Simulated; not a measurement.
# Angle-resolved view of the (110) face of WSi2 (12-atom slab)

Wanted: the bands by layer, the work function or ionisation potential, and valence spectra of the (110) face of WSi2 (12-atom slab). Spin–orbit coupling is left out of the bands unless a step names it.

Program: an electronic-structure code. Level of theory: DFT, PBE, plane-wave PAW, default files, scalar-relativistic. Results are calculated unless marked as measured.

## (1) The starting structure

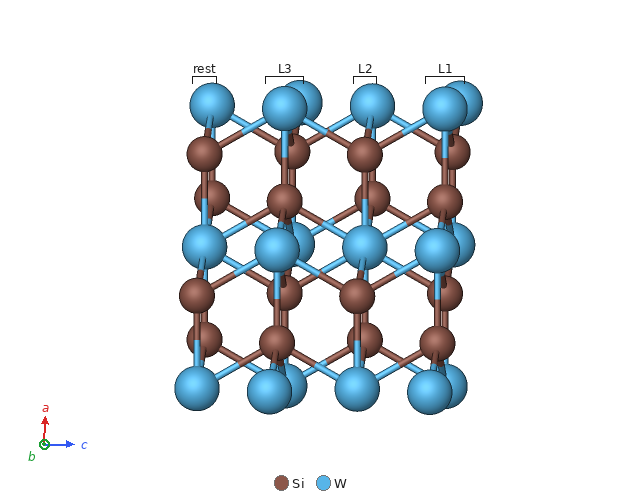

The cell as given, from the side, with the c axis across the page (silicon brown, tungsten blue). 2×1×1 cells are drawn. Some periodic images of atoms are drawn too.

The cell holds 12 atoms: 8 Si and 4 W. Cell: a = 4.527 Å, b = 4.545 Å, c = 22.817 Å, α = 90.0°, β = 90.0°, γ = 120.1°. It derives from Si2W. How the cell was made: stoichiometric; both faces alike. Regions: L1, 3 atoms (2 Si and 1 W); L2, 3 atoms (1 W and 2 Si); L3, 3 atoms (2 Si and 1 W); rest, 3 atoms (2 Si and 1 W). Vacuum lies along c.

## (2) Relaxing the atoms

Levels and vacuum steps follow bond lengths, so the atoms are relaxed first. 6 atoms are held to stand for the bulk.

Contents of input.yaml:

```yaml
crystal:
  lattice:
    - [4.5267083761, 0.0, 0.0]
    - [-2.2816823135, 3.930769225, 0.0]
    - [0.0, 0.0, 22.8174993201]
  atoms:
    - { symbol: Si, position: [0.3306, 0.6653, 0.649391904] }
    - { symbol: Si, position: [0.6694, 0.3347, 0.649391904] }
    - { symbol: W, position: [1.0, 1.0, 0.649391904] }
    - { symbol: W, position: [1.0, 0.5, 0.549797301] }
    - { symbol: Si, position: [0.3306, 0.1653, 0.549797301] }
    - { symbol: Si, position: [0.6694, 0.8347, 0.549797301] }
    - { symbol: Si, position: [0.3306, 0.6653, 0.450202699] }
    - { symbol: W, position: [1.0, 1.0, 0.450202699] }
    - { symbol: Si, position: [0.6694, 0.3347, 0.450202699] }
    - { symbol: Si, position: [0.3306, 0.1653, 0.350608096] }
    - { symbol: Si, position: [0.6694, 0.8347, 0.350608096] }
    - { symbol: W, position: [1.0, 0.5, 0.350608096] }
kpoints:
  mp_grid: { grid: [8, 8, 1] }
scf:
  occupations: { method: fermi_dirac, width: 0.05 }
  n_extra_bands: 11
hamiltonian:
  xc: pbe
  pseudopotentials: { kind: paw }
output:
  forces: true
  write_potential: true
  volumetric_format: []
relax:
  f_tol: 0.03
  max_steps: 45
  constraints: [{ sites: [3, 4, 5, 6, 7, 8] }]
```

On the command line:

```
$ dft run input.yaml --threads 4 --pin off --max-ram 14336MiB --backend cpu --events-out ev --progress --plain --runs-dir out
```

Numbers of over 12 decimals in the logs are rounded to 6 here.

Output:

```text
scf.n_extra_bands = 11 over 44 filled bands (N_el = 88.0): the run solves 55 bands
Engine: dft, x86_64-unknown-linux-gnu
Pseudopotentials: kind: paw
Pseudopotential: Si, paw, valence charge 4, recommended cutoff 420 eV (normal), Si.paw
Pseudopotential: W, paw, valence charge 14, recommended cutoff 420 eV (normal), W.paw
Functional definition: PBE
  parameter kappa = 0.804
  parameter beta = 0.066725
  exchange = pbe_x(kappa = kappa, mu = beta*pi^2/3)
  correlation = pbe_c(beta = beta)
Crystal: 12 atoms, lattice volume = 406.002 Å³
Basis set: ecut = 420 eV, 7939 PW (Γ), exchange–correlation on 64×64×320 points (8 copies of the dense FFT grid, shifted against one another)
Bands: 55, of which v1, the nominal top of the filled ones, is band 44 counted from 1 (43 counted from 0)
Symmetry: 8 space group operations
Space group: Cmme (ITA 67), of the structure as read, at distance tolerance 7.4e-5 Å
k-points: 21 of 64
Non-local potential: Si, projectors of the file, l = 0: 2, l = 1: 2, l = 2: 2
Non-local potential: W, projectors of the file, l = 0: 3, l = 1: 2, l = 2: 2, l = 3: 1
PAW form: soft (Blöchl's): semilocal exchange-correlation on the pseudo side does not see the compensation charge
PAW one-centre angular grid: Si, 110 points (default); XC on 64 Gauss nodes
PAW one-centre angular grid: W, 590 points (default); XC on 64 Gauss nodes
Initial density: superposition of atomic densities (neutral atoms: chi_scale 0, normalization atom), corrected by the library's trained network
Initial wavefunctions: pseudopotential atomic-orbital guess
Functional: x = pbe(κ = 0.804, μ = 0.219515), c = pbe(β = 0.066725)
SCF iter   1: F=—  HF=-46624.637077 eV  |F-HF|=—  |Δ(HF+E_count)|=         —  Δρ=5.96e-3  dr2=1.12e0  ethr=1.77e-3  ⟨swp⟩=11.3  Hψ=6758  notcnv=0  defer=18
preconditioner: auto → LDOS  [metal: Δε(μ)=0.099 eV  Ē_g=6.662 eV  σ=0.050 eV  W_gap=0.44  n_scr=76 (ndim 8)  ℏωp=13.8 eV  f_vac=0.516  D(μ)=4.24/eV (n_scr^D=8)  β→1.0]
SCF iter   2: F=—  HF=-46624.623695 eV  |F-HF|=—  |Δ(HF+E_count)|=   1.34e-2  Δρ=6.19e-3  dr2=1.75e0  ethr=1.28e-3  ⟨swp⟩=4.1  Hψ=2142  notcnv=0  defer=34
SCF iter   3: F=—  HF=-46624.520622 eV  |F-HF|=—  |Δ(HF+E_count)|=   1.03e-1  Δρ=1.21e-3  dr2=7.74e-3  ethr=1.28e-3  ⟨swp⟩=2.7  Hψ=1590  notcnv=0  defer=34
SCF iter   4: F=—  HF=-46624.525639 eV  |F-HF|=—  |Δ(HF+E_count)|=   5.02e-3  Δρ=6.31e-4  dr2=4.52e-3  ethr=8.79e-6  ⟨swp⟩=3.6  Hψ=2713  notcnv=0  defer=37
SCF iter   5: F=—  HF=-46624.524698 eV  |F-HF|=—  |Δ(HF+E_count)|=   9.41e-4  Δρ=2.00e-4  dr2=2.56e-4  ethr=5.14e-6  ⟨swp⟩=2.0  Hψ=1682  notcnv=0  defer=37
SCF iter   6: F=—  HF=-46624.524744 eV  |F-HF|=—  |Δ(HF+E_count)|=   4.52e-5  Δρ=8.85e-5  dr2=1.77e-4  ethr=2.91e-7  ⟨swp⟩=3.2  Hψ=2380  notcnv=0  defer=37
SCF iter   7: F=—  HF=-46624.524725 eV  |F-HF|=—  |Δ(HF+E_count)|=   1.81e-5  Δρ=3.90e-5  dr2=2.64e-5  ethr=2.02e-7  ⟨swp⟩=2.0  Hψ=1517  notcnv=0  defer=37
SCF iter   8: F=-46624.524725 eV  HF=-46624.524726 eV  |F-HF|=6.78e-7  |Δ(HF+E_count)|=   3.62e-7  Δρ=9.43e-6  dr2=1.48e-6  ethr=2.56e-8  ⟨swp⟩=14.5  Hψ=11749  notcnv=0
SCF 1 converged in 8 iterations: F = -46624.524725 eV  dr2 = 1.48e-6
  Residual-converged pass: ⟨swp⟩=1.0  Hψ=1239  notcnv=0  max |occ|·‖R‖ = 7.0e-9 eV (tolerance 1.0e-8 eV)  dr2=1.48e-6  dr2_onsite=6.08e-9  max |Δocc| = 2.4e-10
  greatest PAW one-centre occupation: 0.999 electrons in one spin orbital (limit 2), on the W atom at site 7 (counted from 0), in its partial waves of l = 0
relax step   1: F+E_penalty+E_count = -46624.52472515 eV  Δ(F+E_penalty+E_count) = +0.000e0 eV  max|allowed force component| = 1.810e0 eV/Å  Δτ_max = 0.0000 Å  (8 SCF iters, dr2 threshold 2.25e-5 eV, accepted)
Initial density: handed on by an earlier stage of this run
Initial wavefunctions: those handed on with the density
iter 1 solved again at ethr=5.97e-4 eV; its pass at ethr=3.10e-3 eV (dr2=5.26e-1 eV) is discarded
SCF iter   1: F=—  HF=-46624.826898 eV  |F-HF|=—  |Δ(HF+E_count)|=         —  Δρ=9.28e-3  dr2=5.29e-1  ethr=5.97e-4  ⟨swp⟩=1.8  Hψ=5378  notcnv=0  defer=41
preconditioner: auto → LDOS  [metal: Δε(μ)=0.024 eV  Ē_g=6.763 eV  σ=0.050 eV  W_gap=0.12  n_scr=76 (ndim 8)  ℏωp=13.8 eV  f_vac=0.522  D(μ)=4.92/eV (n_scr^D=10)  β→1.0]
SCF iter   2: F=—  HF=-46624.838875 eV  |F-HF|=—  |Δ(HF+E_count)|=   1.20e-2  Δρ=5.31e-3  dr2=6.53e-1  ethr=5.97e-4  ⟨swp⟩=4.2  Hψ=2389  notcnv=0  defer=41
SCF iter   3: F=—  HF=-46624.729974 eV  |F-HF|=—  |Δ(HF+E_count)|=   1.09e-1  Δρ=1.29e-3  dr2=1.08e-2  ethr=5.97e-4  ⟨swp⟩=3.1  Hψ=2083  notcnv=0  defer=49
SCF iter   4: F=—  HF=-46624.730032 eV  |F-HF|=—  |Δ(HF+E_count)|=   5.79e-5  Δρ=5.89e-4  dr2=4.87e-3  ethr=1.23e-5  ⟨swp⟩=3.0  Hψ=2604  notcnv=0  defer=49
SCF iter   5: F=—  HF=-46624.729186 eV  |F-HF|=—  |Δ(HF+E_count)|=   8.46e-4  Δρ=1.76e-4  dr2=6.29e-4  ethr=5.54e-6  ⟨swp⟩=2.0  Hψ=1636  notcnv=0  defer=49
SCF iter   6: F=-46624.729245 eV  HF=-46624.729237 eV  |F-HF|=7.48e-6  |Δ(HF+E_count)|=   5.12e-5  Δρ=4.66e-5  dr2=1.19e-5  ethr=1.14e-7  ⟨swp⟩=14.8  Hψ=13404  notcnv=0
SCF 2 converged in 6 iterations: F = -46624.729245 eV  dr2 = 1.19e-5
  greatest PAW one-centre occupation: 1.000 electrons in one spin orbital (limit 2), on the W atom at site 7 (counted from 0), in its partial waves of l = 0
relax step   2: F+E_penalty+E_count = -46624.72924486 eV  Δ(F+E_penalty+E_count) = -2.045e-1 eV  max|allowed force component| = 1.447e0 eV/Å  Δτ_max = 0.1951 Å  (6 SCF iters, dr2 threshold 1.00e-4 eV, accepted)
SCF iter   1: F=—  HF=-46624.864842 eV  |F-HF|=—  |Δ(HF+E_count)|=         —  Δρ=3.39e-3  dr2=1.33e-1  ethr=7.50e-4  ⟨swp⟩=5.3  Hψ=2746  notcnv=0  defer=42
preconditioner: auto → LDOS  [metal: Δε(μ)=0.046 eV  Ē_g=6.655 eV  σ=0.050 eV  W_gap=0.22  n_scr=76 (ndim 8)  ℏωp=13.8 eV  f_vac=0.515  D(μ)=5.01/eV (n_scr^D=10)  β→1.0]
SCF iter   2: F=—  HF=-46624.866630 eV  |F-HF|=—  |Δ(HF+E_count)|=   1.79e-3  Δρ=2.52e-3  dr2=1.35e-1  ethr=1.51e-4  ⟨swp⟩=3.7  Hψ=2813  notcnv=0  defer=42
SCF iter   3: F=—  HF=-46624.842302 eV  |F-HF|=—  |Δ(HF+E_count)|=   2.43e-2  Δρ=4.34e-4  dr2=1.08e-3  ethr=1.51e-4  ⟨swp⟩=2.4  Hψ=1821  notcnv=0  defer=42
SCF iter   4: F=—  HF=-46624.842416 eV  |F-HF|=—  |Δ(HF+E_count)|=   1.14e-4  Δρ=1.74e-4  dr2=3.75e-4  ethr=1.23e-6  ⟨swp⟩=3.0  Hψ=2544  notcnv=0  defer=42
SCF iter   5: F=-46624.842401 eV  HF=-46624.842389 eV  |F-HF|=1.23e-5  |Δ(HF+E_count)|=   2.78e-5  Δρ=4.53e-5  dr2=1.01e-5  ethr=1.14e-7  ⟨swp⟩=14.2  Hψ=13134  notcnv=0
SCF 3 converged in 5 iterations: F = -46624.842401 eV  dr2 = 1.01e-5
relax step   3: F+E_penalty+E_count = -46624.84240094 eV  Δ(F+E_penalty+E_count) = -1.132e-1 eV  max|allowed force component| = 1.119e-1 eV/Å  Δτ_max = 0.0703 Å  (5 SCF iters, dr2 threshold 1.00e-4 eV, accepted)
[...]
relax step   4: F+E_penalty+E_count = -46624.84700765 eV  Δ(F+E_penalty+E_count) = -4.607e-3 eV  max|allowed force component| = 4.303e-2 eV/Å  Δτ_max = 0.0133 Å  (6 SCF iters, accepted)
SCF iter   1: F=—  HF=-46624.847491 eV  |F-HF|=—  |Δ(HF+E_count)|=         —  Δρ=2.63e-4  dr2=5.52e-4  ethr=1.09e-5  ⟨swp⟩=2.0  Hψ=2146  notcnv=0  defer=43
preconditioner: auto → LDOS  [metal: Δε(μ)=0.048 eV  Ē_g=6.660 eV  σ=0.050 eV  W_gap=0.24  n_scr=76 (ndim 8)  ℏωp=13.8 eV  f_vac=0.515  D(μ)=5.06/eV (n_scr^D=10)  β→1.0]
SCF iter   2: F=—  HF=-46624.847449 eV  |F-HF|=—  |Δ(HF+E_count)|=   4.19e-5  Δρ=2.41e-4  dr2=5.81e-4  ethr=6.27e-7  ⟨swp⟩=3.0  Hψ=2504  notcnv=0  defer=43
SCF iter   3: F=—  HF=-46624.847309 eV  |F-HF|=—  |Δ(HF+E_count)|=   1.40e-4  Δρ=2.46e-5  dr2=7.76e-6  ethr=6.27e-7  ⟨swp⟩=2.0  Hψ=1665  notcnv=0  defer=43
SCF iter   4: F=—  HF=-46624.847503 eV  |F-HF|=—  |Δ(HF+E_count)|=   1.94e-4  Δρ=1.58e-5  dr2=3.55e-6  ethr=8.81e-9  ⟨swp⟩=3.0  Hψ=2454  notcnv=0  defer=43
SCF iter   5: F=—  HF=-46624.847503 eV  |F-HF|=—  |Δ(HF+E_count)|=   5.83e-7  Δρ=3.98e-6  dr2=1.82e-7  ethr=4.03e-9  ⟨swp⟩=2.0  Hψ=1612  notcnv=0  defer=43
SCF iter   6: F=-46624.847503 eV  HF=-46624.847503 eV  |F-HF|=6.04e-9  |Δ(HF+E_count)|=   2.59e-8  Δρ=9.87e-7  dr2=7.78e-9  ethr=1.14e-10  ⟨swp⟩=12.6  Hψ=10026  notcnv=0
SCF 5 converged in 6 iterations: F = -46624.847503 eV  dr2 = 7.78e-9
relax step   5: F+E_penalty+E_count = -46624.84750254 eV  Δ(F+E_penalty+E_count) = -4.949e-4 eV  max|allowed force component| = 2.588e-3 eV/Å  Δτ_max = 0.0050 Å  (6 SCF iters, accepted)
NSCF: frozen V_eff on 21 k-points
the band table was solved once a step of the walk had ended and its energy, with any forces and stress, was formed, with the checks that follow a solve (7297 applications of the Hamiltonian). They found nothing against the state; the energy, forces and stress were not computed again (output.eigenvalues in the input reference)
SCF converged after 6 iterations
Free energy (F): -46624.847503 eV
Harris-Foulkes:  -46624.847503 eV  (|F-HF|=6.04e-9)
Internal energy: -46624.804617 eV  (E = F + TS)
E sigma→0 (E₀):  -46624.826060 eV
Entropy (-TS):   -0.042886 eV (-3.574 meV/atom)
Fermi energy:    3.974236 eV
--- Per-component energies (eV) ---
  E_band       = -1394.519278
  E_kinetic    = 2149.221308
  E_local      = -59968.452236  (includes V_loc(G=0)·N_el)
  E_nonlocal   = 204.133135
  E_hartree    = 29042.090571
  E_xc         = -1518.516425
  E_vxc        = -1341.917295  (∫ρ·V_xc dr)
  E_paw        = -38352.809169  (= ΣΔE_a)
  E_vpaw       = -521.691844  (= ΣTr[D̂ρ^β])
  E_aug_tail   = -0.000229  (compensation charges beyond the density's cutoff)
  E_ewald      = 21819.528429
  E_smearing   = -0.042886  (= −TS)
  E_closure    = 0.000000  (closes the sum)
  Σ components = -46624.847503   (vs F -46624.847503, Δ=0.00e0)
--- Forces (eV/Å), atoms counted from 1 ---
  atom   1  Si     0.00129324     0.00075068     0.00241966
  atom   2  Si    -0.00129324    -0.00075068     0.00241966
  atom   3  W      0.00000000     0.00000000    -0.00258752
  atom   4  W      0.00000000    -0.00000000    -0.20546644
  atom   5  Si     0.12879133     0.07475913     0.23258018
  atom   6  Si    -0.12879133    -0.07475913     0.23258018
  atom   7  Si     0.12879133     0.07475913    -0.23258018
  atom   8  W      0.00000000     0.00000000     0.20546644
  atom   9  Si    -0.12879133    -0.07475913    -0.23258018
  atom  10  Si     0.00129324     0.00075068    -0.00241966
  atom  11  Si    -0.00129324    -0.00075068    -0.00241966
  atom  12  W      0.00000000     0.00000000     0.00258752
  max |Σ_I F_I| component: 5.55e-17 eV/Å
--- Band table (eV; the first three rows and the last of 21) ---
  k-point 0: bands = [... 40 lower, 2.9302, 4.1468, 4.2238, 4.2510, 4.4120, 4.6015, 4.6264, 4.6866, ... 7 higher]
  k-point 1: bands = [... 40 lower, 3.0724, 3.6330, 3.7631, 4.1649, 4.1690, 4.3150, 4.3813, 4.5781, ... 7 higher]
  k-point 2: bands = [... 40 lower, 2.8838, 3.0168, 3.6066, 3.6471, 3.7553, 4.1384, 4.5409, 4.8723, ... 7 higher]
  k-point 20: bands = [... 40 lower, 3.2055, 3.3342, 3.6708, 3.9937, 4.0586, 4.3491, 4.9755, 5.5760, ... 7 higher]
--- Relaxed structure (5 steps of the walk, 5 accepted, 0 SCFs on fresh bases) ---
  F+E_penalty+E_count = -46624.84750254 eV   max|allowed force component| = 2.588e-3 eV/Å
  atoms:
    - { symbol: Si, position: [0.323059, 0.661529, 0.652732] }
    - { symbol: Si, position: [0.676941, 0.338471, 0.652732] }
    - { symbol: W, position: [1.0, 1.000000, 0.644279] }
    - { symbol: W, position: [1.0, 0.5, 0.549797301] }
    - { symbol: Si, position: [0.3306, 0.1653, 0.549797301] }
    - { symbol: Si, position: [0.6694, 0.834700, 0.549797301] }
    - { symbol: Si, position: [0.330600, 0.665300, 0.450203] }
    - { symbol: W, position: [1.0, 1.000000, 0.450203] }
    - { symbol: Si, position: [0.6694, 0.3347, 0.450203] }
    - { symbol: Si, position: [0.323059, 0.161529, 0.347268] }
    - { symbol: Si, position: [0.676941, 0.838471, 0.347268] }
    - { symbol: W, position: [1.0, 0.5, 0.355721] }
```

Elapsed: 79 s, on 4 threads of Intel Xeon at 2.50GHz (Skylake/Cascade Lake), shared host; peak memory 1.2 GiB.

Step by step:

| step | energy less that of the first step (eV) | largest force component (eV/Å) |
| --- | --- | --- |
| 1 | 0.0000 | 1.8099 |
| 2 | -0.2045 | 1.4467 |
| 3 | -0.3177 | 0.1119 |
| 4 | -0.3223 | 0.0430 |
| 5 | -0.3228 | 0.0026 |

The run keeps the 8 symmetry operations that it works with, so distortions that break them were not tested.

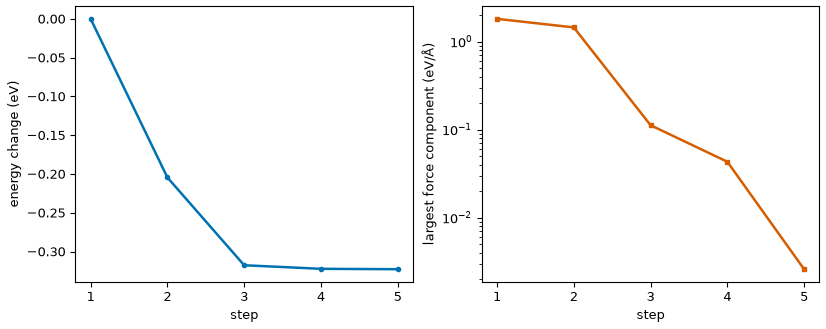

Energy and largest force along the relaxation.

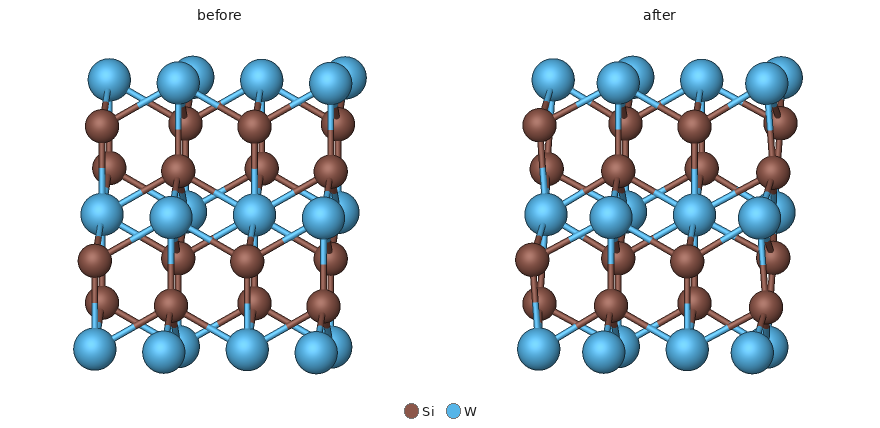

The structure before and after the relaxation, drawn at the same scale.

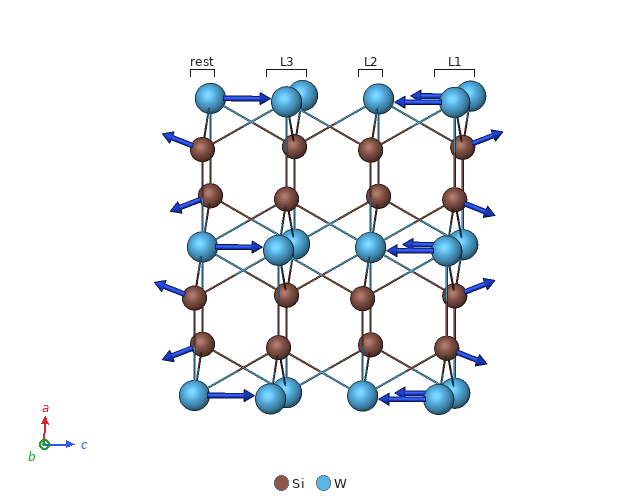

Displacements in the relaxation, exaggerated; the longest in the cell stands for 0.12 Å. 2×1×1 cells are drawn. Some periodic images of atoms are drawn too.

The atoms that moved most (Å):

| atom | dx | dy | dz | length |
| --- | --- | --- | --- | --- |
| W12 | 0.000 | 0.000 | 0.117 | 0.117 |
| W3 | 0.000 | 0.000 | -0.117 | 0.117 |
| Si2 | 0.026 | 0.015 | 0.076 | 0.082 |
| Si1 | -0.026 | -0.015 | 0.076 | 0.082 |
| Si11 | 0.026 | 0.015 | -0.076 | 0.082 |
| Si10 | -0.026 | -0.015 | -0.076 | 0.082 |

Numbers from this step:

| Property | Result |
| --- | --- |
| free energy | -46624.8475 eV |
| energy at zero smearing | -46624.8261 eV |
| smearing term TS | 0.04289 eV |
| Fermi energy | 3.974 eV |
| symmetry operations | 8 |
| work function, upper face | 4.320 eV |
| work function, lower face | 4.320 eV |

The relaxation ends 27 meV an atom lower, with a largest force component of 0.0026 eV/Å on the free atoms.

(Part 1 of 3 ends here.)

[Logs are printed without paths, hosts, clocks, repeated set-up lines and the standing remarks that a program may print on its own settings, such as how far it seeks lower states.]

[Hosts, paths, dates, database ids (printed as entryN), source tags and the programs' standing remarks are cut or masked in the printed files.]

[Maps of the electrostatic potential energy from the program leave out the sawtooth potential of an applied field or a dipole correction, so their vacuum need not be flat; work functions include it.]
